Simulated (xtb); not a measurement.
**GFN2-xTB run of HBS (hydrogen boron sulfide)**

What is the vertical singlet–triplet gap of HBS (hydrogen boron sulfide) at GFN2-xTB? 

The results are computed with xtb 6.7.1.

10 further runs of the same task are left out: 10 set aside as unsound or not needed.

**The experiment to reproduce.**

NIST CCCBDB quotes, for the gas: dipole moment 1.3 D.

How close the calculation comes is told below.

## 1. The structure to begin with

HBS: 3 atoms, total charge 0, spin state singlet. SMILES: `B=S`. Geometry: relaxed at PBE0-D4/def2-TZVP.

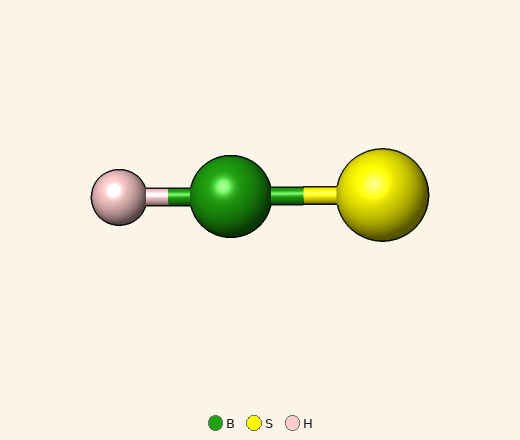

Viewed from a chosen angle; boron green, sulfur yellow, hydrogen pink.

## 2. Energy and gradient at GFN2-xTB

The input, in.coord:

```
$coord angs
    -0.0386600    -0.0145600     0.1347500  B
     0.3991700     0.1476400    -1.3932900  S
    -0.3605100    -0.1330800     1.2585300  H
$end
```

On the command line:

```bash
$ xtb in.coord --grad -u 0 --gfn 2 | tee in.out
```

The log of the run:

```text
* xtb version 6.7.1
[...]
          :  # basis functions                  15          :
[...]
          :  # electrons                        10          :
[...]
          :  Hamiltonian                  GFN2-xTB          :
[...]
          :  net charge                          0          :
          :  unpaired electrons                  0          :
[...]
   *** convergence criteria satisfied after 13 iterations ***
[...]
         ::                     SUMMARY                     ::
         :::::::::::::::::::::::::::::::::::::::::::::::::::::
         :: total energy              -4.994540560177 Eh    ::
         :: gradient norm              0.018073829189 Eh/a0 ::
         :: HOMO-LUMO gap              4.729746814703 eV    ::
         ::.................................................::
         :: SCC energy                -5.046412772080 Eh    ::
         :: -> isotropic ES            0.021304901178 Eh    ::
         :: -> anisotropic ES          0.001030085013 Eh    ::
         :: -> anisotropic XC          0.001615767853 Eh    ::
         :: -> dispersion             -0.000934296775 Eh    ::
         :: repulsion energy           0.051872211904 Eh    ::
         :: add. restraining           0.000000000000 Eh    ::
         :: total charge               0.000000000000 e     ::
         :::::::::::::::::::::::::::::::::::::::::::::::::::::
[...]
         5        2.0000           -0.4214961             -11.4695 (HOMO)
         6                         -0.2476811              -6.7397 (LUMO)
[...]
     #   Z          covCN         q      C6AA      α(0)
     1   5 B        1.841     0.278    35.714    12.588
     2  16 S        0.903    -0.226   148.675    20.624
     3   1 H        0.937    -0.052     4.137     3.180
[...]
     #   Z sym  total        # sym  WBO       # sym  WBO       # sym  WBO
 ---------------------------------------------------------------------------
     1   5 B    3.437 --     2 S    2.451     3 H    0.986
     2  16 S    2.463 --     1 B    2.451
     3   1 H    0.997 --     1 B    0.986
 ---------------------------------------------------------------------------
[...]
molecular dipole:
                 x           y           z       tot (Debye)
 q only:       -0.155      -0.058       0.541
   full:       -0.268      -0.100       0.936       2.489
molecular quadrupole (traceless):
[...]
          | TOTAL ENERGY               -4.994540560177 Eh   |
          | GRADIENT NORM               0.018073829189 Eh/α |
          | HOMO-LUMO GAP               4.729746814703 eV   |
           -------------------------------------------------
[...]
```

Standard error:

```text
normal termination of xtb
```

It took 0.052 s on 1 thread of AMD EPYC 7R43 (Zen 3), shared host.

## 3. The triplet

in.coord is that of step 2.

On the command line:

```bash
$ xtb in.coord --grad --uhf 2 --gfn 2 --json > run.log 2> xtb.err
```

The log of the run:

```text
* xtb version 6.7.1
[...]
          :  # basis functions                  15          :
[...]
          :  # electrons                        10          :
[...]
          :  Hamiltonian                  GFN2-xTB          :
[...]
          :  net charge                          0          :
          :  unpaired electrons                  2          :
[...]
   *** convergence criteria satisfied after 12 iterations ***
[...]
         ::                     SUMMARY                     ::
         :::::::::::::::::::::::::::::::::::::::::::::::::::::
         :: total energy              -4.813203908584 Eh    ::
         :: gradient norm              0.196829996497 Eh/a0 ::
         :: HOMO-LUMO gap              0.000002242719 eV    ::
         ::.................................................::
         :: SCC energy                -4.865076120488 Eh    ::
         :: -> isotropic ES            0.020719219871 Eh    ::
         :: -> anisotropic ES          0.000359760179 Eh    ::
         :: -> anisotropic XC          0.002825196658 Eh    ::
         :: -> dispersion             -0.000975773457 Eh    ::
         :: repulsion energy           0.051872211904 Eh    ::
         :: add. restraining           0.000000000000 Eh    ::
         :: total charge               0.000000000163 e     ::
         :::::::::::::::::::::::::::::::::::::::::::::::::::::
[...]
         6        0.5000           -0.2239627              -6.0943 (HOMO)
         7        0.5000           -0.2239627              -6.0943 (LUMO)
[...]
     #   Z          covCN         q      C6AA      α(0)
     1   5 B        1.841     0.177    38.629    13.092
     2  16 S        0.903    -0.102   143.353    20.251
     3   1 H        0.937    -0.075     4.748     3.407
[...]
     #   Z sym  total        # sym  WBO       # sym  WBO       # sym  WBO
 ---------------------------------------------------------------------------
     1   5 B    2.179 --     2 S    1.195     3 H    0.984
     2  16 S    1.206 --     1 B    1.195
     3   1 H    0.994 --     1 B    0.984
 ---------------------------------------------------------------------------
[...]
molecular dipole:
                 x           y           z       tot (Debye)
 q only:       -0.039      -0.015       0.136
   full:       -0.110      -0.041       0.384       1.021
molecular quadrupole (traceless):
[...]
          | TOTAL ENERGY               -4.813203908584 Eh   |
          | GRADIENT NORM               0.196829996497 Eh/α |
          | HOMO-LUMO GAP               0.000002242719 eV   |
           -------------------------------------------------
[...]
```

Standard error:

```text
normal termination of xtb
```

Wall time 0.056 s (1 thread of AMD EPYC 7R43 (Zen 3), shared host).

## 4. Summary of results

Level: GFN2-xTB.

| quantity | value |
| --- | --- |
| singlet: total energy | -4.99454 Eh |
| singlet: dipole moment | 2.49 D |
| singlet: HOMO energy | -11.47 eV |
| singlet: LUMO energy | -6.74 eV |
| singlet: HOMO–LUMO gap | 4.73 eV |
| singlet: dispersion energy | -2.45 kJ/mol |
| singlet: largest force on an atom | 0.756 eV/Å |
| singlet: mean polarisability (D4 model) | 36.4 bohr³ |
| triplet: total energy | -4.81320 Eh |
| triplet: dipole moment | 1.02 D |
| triplet: HOMO energy (partly filled) | -6.09 eV |
| triplet: LUMO energy | -6.09 eV |
| triplet: dispersion energy | -2.56 kJ/mol |
| triplet: largest force on an atom | 7.519 eV/Å |
| triplet: mean polarisability (D4 model) | 36.7 bohr³ |
| vertical energy of the triplet above the singlet | 4.934 eV |

What this shows: The method runs without spin polarisation, so open shells lack the exchange term that lowers high spin: such gaps come out too high and can have the wrong sign. The largest force (singlet) is 0.76 eV/Å: the shape isn't a stationary point for this species at this level. At this shape the triplet lies 4.93 eV (114 kcal/mol) above the singlet. Experiment gives 1.30 D for the dipole moment (NIST CCCBDB), so the computed value is 1.19 D (91 %) too high.
